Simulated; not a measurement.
# Te2Mo: interstitial B, part 3 of 4

Aim: put interstitial B into a supercell of Te2Mo (P2_1/m host), relax it, and see where its spin, its levels and any extra charge sit.

DFT PBE, scalar-relativistic, plane waves, PAW.

### Step 4. The neutral defect

File input.yaml:

```yaml
crystal:
  lattice:
    - [-6.33, 3.469, 0.0]
    - [-6.33, -6.938, 0.0]
    - [-0.946795, 0.0, 13.827624]
  atoms:
    - { symbol: Te, position: [0.5224515815, 0.89682643, 0.3575724987] }
    - { symbol: Te, position: [0.9120961218, 0.5637675471, 0.3434678924], spin: 0.2 }
    - { symbol: Te, position: [0.2154992549, 0.2424793741, 0.3456042801] }
    - { symbol: Te, position: [0.8120662068, 0.7703264337, 0.6468454616] }
    - { symbol: Te, position: [0.1100678698, 0.4250018754, 0.6528104888] }
    - { symbol: Te, position: [0.4216166852, 0.1046725635, 0.6557114895] }
    - { symbol: Te, position: [0.6845343567, 0.7170421303, 0.1031715427] }
    - { symbol: Te, position: [0.0176842454, 0.3836209102, 0.1021907196] }
    - { symbol: Te, position: [0.3501529093, 0.0507727417, 0.1014794318] }
    - { symbol: Te, position: [0.6403741306, 0.941691427, 0.8918881134] }
    - { symbol: Te, position: [0.9731892148, 0.6087085674, 0.8930268287] }
    - { symbol: Te, position: [0.3049867944, 0.2767397905, 0.8926442813] }
    - { symbol: Te, position: [0.189784069, 0.7180908793, 0.1477579696] }
    - { symbol: Te, position: [0.5212150251, 0.3832560876, 0.1478120503] }
    - { symbol: Te, position: [0.8518779215, 0.0511013259, 0.1474795543] }
    - { symbol: Te, position: [0.1357239031, 0.9408630865, 0.8462721248] }
    - { symbol: Te, position: [0.4722324294, 0.6096889425, 0.8458416887] }
    - { symbol: Te, position: [0.8027362652, 0.2758493886, 0.8460622554] }
    - { symbol: Te, position: [0.0450164891, 0.9117206962, 0.3875491146] }
    - { symbol: Te, position: [0.4098018468, 0.5568667622, 0.3863882154] }
    - { symbol: Te, position: [0.7061144662, 0.2331923336, 0.3925047327] }
    - { symbol: Te, position: [0.3178710956, 0.7695881705, 0.5969700457] }
    - { symbol: Te, position: [0.6265979155, 0.4315816704, 0.6070757861] }
    - { symbol: Te, position: [0.9345728185, 0.1077166871, 0.6089076463] }
    - { symbol: Mo, position: [0.6614178847, 0.9951621426, 0.509746891] }
    - { symbol: Mo, position: [0.0892991195, 0.6201155774, 0.5055643847], spin: 0.2 }
    - { symbol: Mo, position: [0.3638728513, 0.3133690114, 0.5084391353] }
    - { symbol: Mo, position: [0.664768268, 0.6675787757, 0.4909672254], spin: 0.2 }
    - { symbol: Mo, position: [0.961245833, 0.3556976979, 0.489432376] }
    - { symbol: Mo, position: [0.2617339346, 0.046879037, 0.4936981151] }
    - { symbol: Mo, position: [0.960511607, 0.8517147382, 0.0074531453] }
    - { symbol: Mo, position: [0.294848014, 0.5182984229, 0.0071616412] }
    - { symbol: Mo, position: [0.6254171394, 0.1855195469, 0.0063068916] }
    - { symbol: Mo, position: [0.3653432075, 0.8072089478, 0.9870455839] }
    - { symbol: Mo, position: [0.6976943421, 0.4742466336, 0.987546213] }
    - { symbol: Mo, position: [0.0288219174, 0.1420911625, 0.9867084578] }
    - { symbol: B, position: [0.8715286487, 0.8018173202, 0.4852608645], spin: 0.2 }
magnetization:
  spin_polarized: true
basis:
  ecutwfc: 420
  fft_grid_basis: typed
kpoints:
  mp_grid: { grid: [2, 1, 1] }
hamiltonian:
  xc: pbe
  pseudopotentials: { kind: paw }
scf:
  occupations: { method: gaussian, width: 0.05 }
output:
  forces: true
  stress: false
  eigenvalues: true
  bader: true
  write_density: true
  volumetric_format: npy
  populations: true
```

Started as:

```bash
$ dft run input.yaml --threads 8 --pin off --max-ram 16384MiB --backend cpu --events-out ev --progress --plain --runs-dir out
```

Standard output:

```text
Warning: RAYON_NUM_THREADS=8 ignored (pool sized by the plan → 8); use --threads N
Engine: dft, aarch64-unknown-linux-gnu
Pseudopotentials: kind: paw
Pseudopotential: Te, paw, valence charge 16, recommended cutoff 420 eV (normal), Te.paw
Pseudopotential: Mo, paw, valence charge 14, recommended cutoff 420 eV (normal), Mo.paw
Pseudopotential: B, paw, valence charge 3, recommended cutoff 420 eV (normal), B.paw
Functional definition: PBE
  parameter kappa = 0.804
  parameter beta = 0.06672455060314922
  exchange = pbe_x(kappa = kappa, mu = beta*pi^2/3)
  correlation = pbe_c(beta = beta)
Crystal: 37 atoms, lattice volume = 910.913 Å³
Basis set: ecut = 420 eV, 17775 PW (Γ), exchange–correlation on 100×128×192 points (8 copies of the dense FFT grid, shifted against one another)
Bands: 334, of which v1, the nominal top of the filled ones, is band 278 counted from 1 (277 counted from 0)
Symmetry: 1 space group operations
Space group: P1 (ITA 1), of the structure as read, at distance tolerance 9.7e-5 Å
Magnetic group: BNS 1.1 (UNI 1), of the structure as read, at distance tolerance 9.7e-5 Å
k-points: 2
Non-local potential: Te, projectors of the file, l = 0: 2, l = 1: 2, l = 2: 2, l = 3: 2
Non-local potential: Mo, projectors of the file, l = 0: 3, l = 1: 2, l = 2: 2, l = 3: 1
Non-local potential: B, projectors of the file, l = 0: 2, l = 1: 2, l = 2: 1
PAW form: soft (Blöchl's): semilocal exchange-correlation on the pseudo side does not see the compensation charge
PAW one-centre angular grid: Te, 590 points (default); XC on 64 Gauss nodes
PAW one-centre angular grid: Mo, 590 points (default); XC on 64 Gauss nodes
PAW one-centre angular grid: B, 110 points (default); XC on 64 Gauss nodes
Initial density: superposition of atomic densities (chi_scale 0.1, normalization cell)
Starting moments: Σ|m| = 0.8 μB on 4 of 37 sites
Initial wavefunctions: pseudopotential atomic-orbital guess
Functional: x = pbe(κ = 0.804, μ = 0.2195149727645171), c = pbe(β = 0.06672455060314922)
SCF iter   1: F=—  HF=-227157.938125 eV  |F-HF|=—  |Δ(HF+E_count)|=         —  Δρ=2.40e-2 (↑2.40e-2 ↓2.39e-2)  dr2=2.76e1  dr2_m=2.42e-2  M=0.000 μB ∫|m|=0.137 μB  β_m=0.30  ethr=3.10e-3  ⟨swp⟩=6.0  Hψ=4812  notcnv=0  defer=8
Mixer restart at iter 1: flushing history
preconditioner: auto → Resta (q_TF=auto, 2.512 Å⁻¹)  ε∞=6.9  [insulator: Δε(μ)=0.425 eV  Ē_g=7.506 eV  σ=0.050 eV  W_gap=1.00  n_scr=240 (ndim 8)  ℏωp=18.2 eV  f_vac=0.009  D(μ)=0.00/eV (n_scr^D=0)  ε∞_Penn≈6.9]
spin=Collinear: Resta preconditioning applied to the charge; magnetization (m = ρ↑ − ρ↓) channel mixes plain (no charge-response kernel on spin).
SCF iter   2: F=—  HF=-227156.044147 eV  |F-HF|=—  |Δ(HF+E_count)|=    1.89e0  Δρ=1.53e-2 (↑1.53e-2 ↓1.52e-2)  dr2=1.38e1  dr2_m=1.23e-2  M=0.000 μB ∫|m|=0.114 μB  β_m=0.52  ethr=3.10e-3  ⟨swp⟩=2.0  Hψ=1646  notcnv=0  defer=198
SCF iter   3: F=—  HF=-227155.285710 eV  |F-HF|=—  |Δ(HF+E_count)|=   7.58e-1  Δρ=6.87e-3 (↑6.77e-3 ↓6.87e-3)  dr2=2.40e0  dr2_m=1.33e-3  M=0.000 μB ∫|m|=0.052 μB  β_m=0.56  ethr=2.48e-3  ⟨swp⟩=3.0  Hψ=1710  notcnv=0  defer=198
SCF iter   4: F=—  HF=-227154.979949 eV  |F-HF|=—  |Δ(HF+E_count)|=   3.06e-1  Δρ=2.45e-3 (↑2.45e-3 ↓2.43e-3)  dr2=4.88e-1  dr2_m=2.51e-5  M=-0.000 μB ∫|m|=0.020 μB  β_m=0.56  ethr=4.33e-4  ⟨swp⟩=3.0  Hψ=2168  notcnv=0  defer=200
SCF iter   5: F=—  HF=-227154.979673 eV  |F-HF|=—  |Δ(HF+E_count)|=   2.76e-4  Δρ=1.74e-3 (↑1.74e-3 ↓1.74e-3)  dr2=2.75e-1  dr2_m=8.42e-6  M=-0.000 μB ∫|m|=0.013 μB  β_m=0.52  ethr=8.79e-5  ⟨swp⟩=2.5  Hψ=1850  notcnv=0  defer=200
SCF iter   6: F=—  HF=-227154.979959 eV  |F-HF|=—  |Δ(HF+E_count)|=   2.87e-4  Δρ=6.88e-4 (↑6.88e-4 ↓6.87e-4)  dr2=3.62e-2  dr2_m=3.12e-6  M=-0.000 μB ∫|m|=0.009 μB  β_m=0.73  ethr=4.96e-5  ⟨swp⟩=1.5  Hψ=1340  notcnv=0  defer=200
SCF iter   7: F=—  HF=-227154.990494 eV  |F-HF|=—  |Δ(HF+E_count)|=   1.05e-2  Δρ=6.79e-4 (↑6.79e-4 ↓6.74e-4)  dr2=5.69e-2  dr2_m=7.36e-7  M=-0.000 μB ∫|m|=0.004 μB  β_m=0.57  ethr=6.53e-6  ⟨swp⟩=2.0  Hψ=1704  notcnv=0  defer=200
SCF iter   8: F=—  HF=-227154.987223 eV  |F-HF|=—  |Δ(HF+E_count)|=   3.27e-3  Δρ=1.43e-4 (↑1.43e-4 ↓1.43e-4)  dr2=1.66e-3  dr2_m=1.84e-7  M=-0.000 μB ∫|m|=0.002 μB  β_m=0.73  ethr=6.53e-6  ⟨swp⟩=2.0  Hψ=1460  notcnv=0  defer=200
SCF iter   9: F=—  HF=-227154.988209 eV  |F-HF|=—  |Δ(HF+E_count)|=   9.86e-4  Δρ=1.83e-4 (↑1.82e-4 ↓1.83e-4)  dr2=4.00e-3  dr2_m=3.38e-8  M=-0.000 μB ∫|m|=0.001 μB  β_m=0.73  ethr=2.99e-7  ⟨swp⟩=2.0  Hψ=1818  notcnv=0  defer=200
SCF iter  10: F=—  HF=-227154.988109 eV  |F-HF|=—  |Δ(HF+E_count)|=   1.01e-4  Δρ=6.27e-5 (↑6.27e-5 ↓6.20e-5)  dr2=3.70e-4  dr2_m=1.11e-8  M=-0.000 μB ∫|m|=0.001 μB  β_m=0.71  ethr=2.99e-7  ⟨swp⟩=2.0  Hψ=1820  notcnv=0  defer=200
SCF iter  11: F=—  HF=-227154.988155 eV  |F-HF|=—  |Δ(HF+E_count)|=   4.64e-5  Δρ=2.37e-5 (↑2.36e-5 ↓2.37e-5)  dr2=5.90e-5  dr2_m=3.18e-9  M=-0.000 μB ∫|m|=0.000 μB  β_m=0.76  ethr=6.66e-8  ⟨swp⟩=2.0  Hψ=1676  notcnv=0  defer=200
SCF iter  12: F=—  HF=-227154.988171 eV  |F-HF|=—  |Δ(HF+E_count)|=   1.59e-5  Δρ=2.00e-5 (↑2.00e-5 ↓1.97e-5)  dr2=4.16e-5  dr2_m=7.27e-10  M=-0.000 μB ∫|m|=0.000 μB  β_m=0.67  ethr=1.06e-8  ⟨swp⟩=2.0  Hψ=1676  notcnv=0  defer=200
SCF iter  13: F=—  HF=-227154.988173 eV  |F-HF|=—  |Δ(HF+E_count)|=   1.39e-6  Δρ=1.40e-5 (↑1.38e-5 ↓1.40e-5)  dr2=2.07e-5  dr2_m=3.20e-10  M=-0.000 μB ∫|m|=0.000 μB  β_m=0.55  ethr=7.50e-9  ⟨swp⟩=2.0  Hψ=1606  notcnv=0  defer=200
SCF iter  14: F=—  HF=-227154.988173 eV  |F-HF|=—  |Δ(HF+E_count)|=   1.20e-8  Δρ=6.43e-6 (↑6.30e-6 ↓6.43e-6)  dr2=4.07e-6  dr2_m=1.58e-10  M=-0.000 μB ∫|m|=0.000 μB  β_m=0.63  ethr=3.73e-9  ⟨swp⟩=1.5  Hψ=1338  notcnv=0  defer=200
SCF iter  15: F=—  HF=-227154.988173 eV  |F-HF|=—  |Δ(HF+E_count)|=   5.18e-7  Δρ=3.71e-6 (↑3.70e-6 ↓3.71e-6)  dr2=1.47e-6  dr2_m=4.17e-11  M=-0.000 μB ∫|m|=0.000 μB  β_m=0.57  ethr=7.33e-10  ⟨swp⟩=2.0  Hψ=1450  notcnv=0  defer=200
SCF iter  16: F=—  HF=-227154.988173 eV  |F-HF|=—  |Δ(HF+E_count)|=   7.49e-8  Δρ=1.25e-6 (↑1.24e-6 ↓1.25e-6)  dr2=1.60e-7  dr2_m=1.22e-11  M=-0.000 μB ∫|m|=0.000 μB  β_m=0.63  ethr=2.64e-10  ⟨swp⟩=2.0  Hψ=1394  notcnv=0  defer=200
SCF iter  17: F=—  HF=-227154.988173 eV  |F-HF|=—  |Δ(HF+E_count)|=   2.82e-8  Δρ=1.19e-6 (↑1.19e-6 ↓1.18e-6)  dr2=1.65e-7  dr2_m=3.44e-12  M=-0.000 μB ∫|m|=0.000 μB  β_m=0.55  ethr=2.89e-11  ⟨swp⟩=2.0  Hψ=1826  notcnv=0  defer=200
SCF iter  18: F=-227154.988173 eV  HF=-227154.988173 eV  |F-HF|=2.89e-8  |Δ(HF+E_count)|=   3.67e-9  Δρ=5.28e-7 (↑5.28e-7 ↓5.18e-7)  dr2=3.58e-8  dr2_m=1.14e-12  M=-0.000 μB ∫|m|=0.000 μB  ethr=1.80e-11  ⟨swp⟩=11.0  Hψ=6421  notcnv=0
SCF 1 converged in 18 iterations: F = -227154.988173 eV  dr2 = 3.58e-8
WARN: the starting moments were not kept: the SCF closed with an absolute magnetisation of 6.7e-6 μB, where they sum to 0.8 μB in size (4 sites). That is at most 0.1 of that sum. Measured as dr2_m measures the in/out step, that magnetisation stands 1.3e-12 eV from none, at or under the dr2_threshold of 1.0e-7 eV: it is no larger than a step whose dr2_m would equal this threshold. The system may hold no moment; this SCF shows only that its start led to no more than that. To try another start: raise the starting moments (crystal.atoms[].spin, magnetization.per_species, magnetization.initial_magnetization, or on a non-collinear deck that types none of these the spinor_matrix: blocks that start its atoms; where the total moment is fixed, keep their sum and leave initial_magnetization as it is; typed ones take the place of any that the run laid by itself, positive ones on a crystal's lanthanoids without a Hubbard term where scf.initial_density.shell_occupations: [] is typed) or, if the notice of its spin-set hold's release reads "site moments contracting" or "site moments show no strong build", lengthen the hold (scf.mixing.spin_hold: { on: { confirm: 4 } }). Each may lead to a state that holds a moment. A second SCF, from the converged charge density, with the starting moments and any scf.initial_density.shell_occupations laid on it anew, would have followed, and was not run: the deck does not ask for one (magnetization.retry_lost_moments is false, the default). To let it run, set magnetization.retry_lost_moments: true and run the deck again, where that key's refused combinations let it; where memory then withholds it, that run's warning says so.
SCF converged after 18 iterations
Magnetization: -0.0000 μB (277.5000 up, 277.5000 down)
Absolute magnetization: 0.0000 μB (∫|ρ↑−ρ↓|, with the PAW one-centre terms)
Spin contamination: 0.0000 ħ² per cell (⟨S²⟩ above its minimum at these occupations)
Per-site moments (μB) at R_I (Å): [(1.3422699210943402e-8, 1.1051417792838474), (4.002597722403593e-8, 1.1100527538049718), (-5.087919285390552e-8, 1.1025856940066272), (2.9385470596023285e-8, 0.9380271220526408), (1.7420563270050297e-8, 1.0997571753473725), (-3.2654104792335506e-8, 1.0974680317957017), (-8.942105334670449e-10, 1.1662077097084382), (-2.992519473400751e-9, 1.1628348576380414), (-2.7005873285507804e-9, 1.163442599471666), (9.355032020851735e-9, 1.1643685724221096), (2.1821532030529493e-9, 1.1630447872831147), (-3.7597730402733485e-9, 1.1601942072934899), (-1.896037776186403e-9, 1.1113677548746606), (-1.8764290515196338e-9, 1.1110199893578172), (-9.16998378253933e-10, 1.1126695071348855), (-1.8893865174354796e-9, 1.1130063738890124), (-7.393722654886404e-11, 1.1144891144748161), (-6.173388471780775e-9, 1.1090952470038893), (-7.121861021239499e-9, 0.8986395988043826), (2.0435933227644664e-8, 1.1234198767213213), (3.3857780242843824e-8, 1.1435500515939276), (2.3359606603655323e-8, 1.1524440046804978), (4.593700680263123e-8, 1.1285389965388721), (-6.005848236882547e-8, 1.1257781410804908), (-4.6867991397734313e-7, 0.8660204803035112), (-1.8766693013249397e-7, 0.845848752216913), (6.026452904359698e-7, 1.1150262363438368), (-3.04646836973861e-7, 0.8931354214145143), (-5.964035295707396e-7, 1.1151500243720613), (1.1305034022529684e-6, 1.1025856940066272), (8.556983239032856e-9, 1.112661678049439), (-5.34790426668738e-8, 1.1110199893578172), (-5.7805734752631955e-8, 1.1126695071348855), (2.0995862899554768e-8, 1.1113677548746606), (4.742576755961012e-8, 1.1135353294746517), (4.2315104178047496e-8, 1.1090952470038893), (7.590955835779261e-8, 0.845848752216913)]
Free energy (F): -227154.988173 eV
Harris-Foulkes:  -227154.988173 eV  (|F-HF|=2.89e-8)
Internal energy: -227154.988171 eV  (E = F + TS)
E sigma→0 (E₀):  -227154.988172 eV
Entropy (-TS):   -0.000002 eV (-0.000 meV/atom)
Fermi energy:    12.731259 eV
--- Per-component energies (eV) ---
  E_band       = -6912.557351
  E_kinetic    = 9703.515333
  E_local      = -44888.461008  (includes V_loc(G=0)·N_el)
  E_nonlocal   = -5707.784703
  E_hartree    = 25071.732416
  E_xc         = -5228.373663
  E_vxc        = -5301.814764  (∫ρ·V_xc dr)
  E_paw        = -150399.572813  (= ΣΔE_a)
  E_vpaw       = -10861.483723  (= ΣTr[D̂ρ^β])
  E_aug_tail   = -0.003859  (compensation charges beyond the density's cutoff)
  E_ewald      = -55706.039876
  E_smearing   = -0.000002  (= −TS)
  E_closure    = -0.000000  (closes the sum)
  Σ components = -227154.988173   (vs F -227154.988173, Δ=0.00e0)
--- Forces (eV/Å), atoms counted from 1 ---
  atom   1  Te    -0.01552366     0.00457068     0.00053675
  atom   2  Te    -0.00333502    -0.03263622     0.00270601
  atom   3  Te    -0.00236328     0.02547319     0.00708497
  atom   4  Te     0.00769967    -0.00829032    -0.00534152
  atom   5  Te    -0.00242724    -0.00154419     0.00526215
  atom   6  Te    -0.00305179     0.01368297    -0.00474330
  atom   7  Te    -0.00923538    -0.00155405     0.00638934
  atom   8  Te     0.00710450    -0.00012318    -0.00179519
  atom   9  Te     0.00251834     0.00211718     0.00358812
  atom  10  Te     0.00905940     0.00679077    -0.00034840
  atom  11  Te     0.00115798    -0.00536973     0.00434599
  atom  12  Te    -0.01000350     0.00022658     0.01352495
  atom  13  Te    -0.00649218     0.00528500    -0.00551670
  atom  14  Te    -0.00509901    -0.00010945     0.00319982
  atom  15  Te     0.00320756    -0.00554642     0.00206024
  atom  16  Te    -0.00324210    -0.00187409     0.00006504
  atom  17  Te     0.00051980     0.00289406    -0.00458941
  atom  18  Te    -0.00062612     0.00130274    -0.00104758
  atom  19  Te     0.02403819    -0.00681835    -0.01356761
  atom  20  Te    -0.00362695    -0.00710735    -0.01311310
  atom  21  Te     0.00451591    -0.00251053    -0.01095030
  atom  22  Te    -0.02072177     0.00855031     0.00400190
  atom  23  Te    -0.00470536    -0.01744960     0.00213490
  atom  24  Te     0.00281276     0.01350997    -0.01181622
  atom  25  Mo    -0.00516154     0.02923193     0.01201737
  atom  26  Mo     0.00824167     0.00344426    -0.00126767
  atom  27  Mo    -0.00594227     0.02509383    -0.00931028
  atom  28  Mo    -0.01849410    -0.02544865     0.02662049
  atom  29  Mo     0.01711482    -0.00376217     0.01264316
  atom  30  Mo     0.02360637     0.01002570     0.00357974
  atom  31  Mo     0.00470491    -0.00054838    -0.00765082
  atom  32  Mo     0.00129286     0.00594144    -0.00056595
  atom  33  Mo    -0.00611207    -0.01057774     0.00368261
  atom  34  Mo    -0.00250059     0.00055250     0.00039079
  atom  35  Mo     0.00982314     0.00311788    -0.00553963
  atom  36  Mo     0.00217059     0.00084198    -0.00260313
  atom  37  B     -0.00094492    -0.03139135    -0.01405844
  max |Σ_I F_I| component: 2.04e-5 eV/Å
--- Band table (eV) ---
[... 4 lines left out ...]
--- Löwdin populations: 37 sites ---
  site symbol       q [e]    m [muB]
     0     Te     15.8891     0.0000
     1     Te     15.8572     0.0000
     2     Te     15.8630    -0.0000
     3     Te     15.6529     0.0000
     4     Te     15.8433     0.0000
     5     Te     15.8548    -0.0000
     6     Te     15.9599    -0.0000
     7     Te     15.9475    -0.0000
     8     Te     15.9616    -0.0000
     9     Te     15.9673     0.0000
    10     Te     15.9576     0.0000
    11     Te     15.9434    -0.0000
    12     Te     15.8742    -0.0000
    13     Te     15.8640    -0.0000
    14     Te     15.8803     0.0000
    15     Te     15.8788    -0.0000
    16     Te     15.8774    -0.0000
    17     Te     15.8581    -0.0000
    18     Te     15.6181    -0.0000
    19     Te     15.8888     0.0000
    20     Te     15.9137     0.0000
    21     Te     16.0235     0.0000
    22     Te     15.9143     0.0000
    23     Te     15.9333    -0.0000
    24     Mo     13.9313    -0.0000
    25     Mo     13.9227    -0.0000
    26     Mo     14.0057     0.0000
    27     Mo     13.9704    -0.0000
    28     Mo     14.0303    -0.0000
    29     Mo     14.0193     0.0000
    30     Mo     13.9927     0.0000
    31     Mo     13.9948    -0.0000
    32     Mo     13.9970    -0.0000
    33     Mo     13.9936     0.0000
    34     Mo     13.9976     0.0000
    35     Mo     13.9964     0.0000
    36      B      3.6408     0.0000
  spilling = 0.004118 (of n_electrons = 555.000000)
--- Bader charges: 37 sites ---
  site symbol  charge [e]  shift [e]    m [muB]
     0     Te     -0.2595     0.0003     0.0000
     1     Te     -0.2420     0.0003     0.0000
     2     Te     -0.2660     0.0004     0.0000
     3     Te     -0.0338     0.0004     0.0000
     4     Te     -0.2633     0.0004     0.0000
     5     Te     -0.2649     0.0004     0.0000
     6     Te     -0.3020     0.0001     0.0000
     7     Te     -0.2959     0.0001     0.0000
     8     Te     -0.3066     0.0001     0.0000
     9     Te     -0.3145     0.0001     0.0000
    10     Te     -0.3097     0.0001     0.0000
    11     Te     -0.2971     0.0001     0.0000
    12     Te     -0.2807     0.0004     0.0000
    13     Te     -0.2680     0.0004     0.0000
    14     Te     -0.2837     0.0004     0.0000
    15     Te     -0.2785     0.0004     0.0000
    16     Te     -0.2758     0.0004     0.0000
    17     Te     -0.2633     0.0004     0.0000
    18     Te      0.0245     0.0010     0.0000
    19     Te     -0.2775     0.0002     0.0000
    20     Te     -0.2999     0.0002     0.0000
    21     Te     -0.3553     0.0001     0.0000
    22     Te     -0.2869     0.0002     0.0000
    23     Te     -0.2836     0.0002     0.0000
    24     Mo      0.6034     0.0013     0.0000
    25     Mo      0.5836     0.0014     0.0000
    26     Mo      0.5263     0.0005     0.0000
    27     Mo      0.6251     0.0012     0.0000
    28     Mo      0.5223     0.0005     0.0000
    29     Mo      0.5523     0.0006     0.0000
    30     Mo      0.5710     0.0005     0.0000
    31     Mo      0.5658     0.0005     0.0000
    32     Mo      0.5645     0.0005     0.0000
    33     Mo      0.5696     0.0005     0.0000
    34     Mo      0.5612     0.0005     0.0000
    35     Mo      0.5668     0.0005     0.0000
    36      B     -0.5279     0.0042     0.0000
  estimated error of the sums over rays = 7.3e-4 e
```

It took 66 s on 8 threads of Arm Neoverse V2, shared host; peak memory 4.6 GiB.

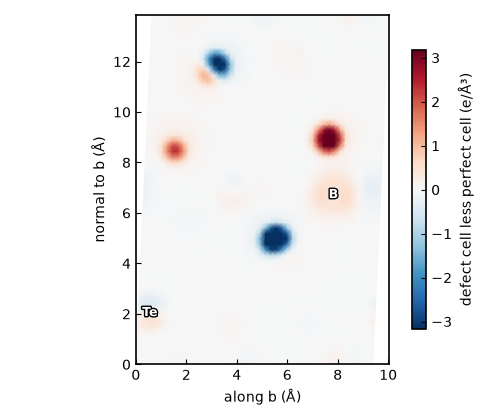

Density of the defect cell less that of the perfect one in a lattice plane of the grid's cell (edges 9.39 and 13.86 Å, at 0.852 of the third edge), which holds Te and B; moved atoms show as pairs of gain and loss.

[end of part 3 of 4]
